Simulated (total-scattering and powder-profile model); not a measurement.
# Peak widths in the powder pattern of Ti₂Ga₃: size and strain

Ti₂Ga₃ (space group P4/m, No. 83); a = 6.284 Å and c = 4.010 Å. The lines were simulated for Cu Kα₁ and Kα₂ radiation with everything equal but the crystallites: large ones, ones of 30 nm and 5 nm, and ones with a microstrain of 0.4 %. The left panel shows the shape that the simulation gives one line, without its neighbours; the right one shows the widths of all lines. All widths are those of the Kα₁ line alone; the Kα₂ line beside it widens the peak that is measured.

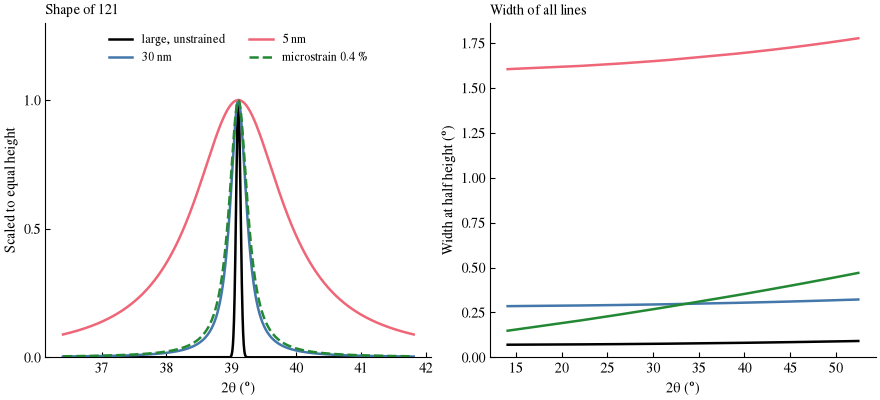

(121) at 39.1° is 0.080° wide for large, unstrained crystallites, which is the instrument's share, and 1.691° for crystallites of 5 nm. Scherrer's formula D = 0.9λ/(β cos θ), with the difference of 1.611° as β, gives 5.2 nm, close to the 5 nm put in. Microstrain, a spread of the lattice constants, broadens lines by 4ε tan θ and so acts most at high angles (0.148° to 0.470° wide over this range at 0.4 %), while the size broadens them by 1/cos θ, nearly evenly at low angles. That difference tells the two apart.
